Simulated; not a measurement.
# Unfolded bands of LiCd

LiCd in the cubic space group Fd3̄m, with a = 6.665 Å. The primitive cell is four times as large as that of a simpler lattice with one atom a cell, if the elements that take turns on its sites are counted as one. The map shows how much of each wave vector k of the small cell the states hold. For this picture levels are drawn 200 meV wide (full width at half height); dark means much weight. Computed with LDA (a plane-wave cutoff of 420 eV and 10 × 10 × 10 k-points). Zero is the Fermi level. Labels are those of the small cell's zone, taken as ideal.

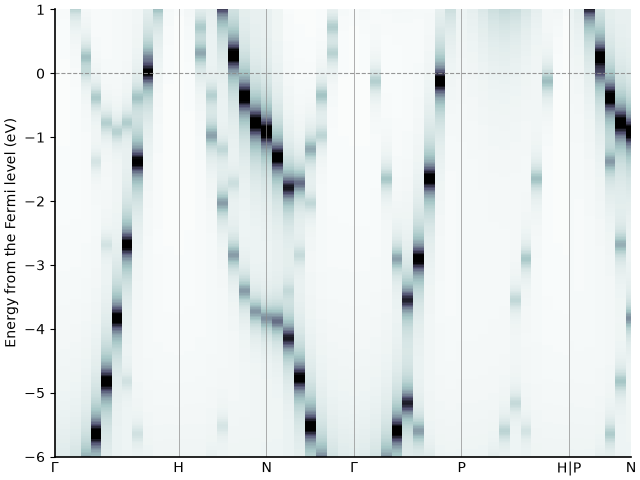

Levels that hold at least 0.8 of a state, those at one energy counted together, carry 62 % of the filled weight down to −5.0 eV, fragments under one half 21 %. Parts of the simple lattice's bands survive, others are split by the order. Deeper bands aren't counted, and may be mixed less or more.

## Exercises

1. Why are some of the bands faint?

## Answers

1. The true cell is four times as large, so four wave vectors of the small cell fold onto one, and the order mixes their states. A state's shares over them add up to one. A state that is faint here has its weight at the others.

Spin–orbit coupling is left out. The structure is taken as given: this run doesn't tell whether it is the form that the compound takes at room conditions.

Measured cost: 3.8 s on 4 threads of Intel Xeon Platinum 8375C at 2.90GHz (Ice Lake), shared host (SCF, states at listed k-points, bands and DOS, LDA, LiCd, 4 atoms, k-mesh 10×10×10, cutoff 420 eV, dense mesh 12×12×12).
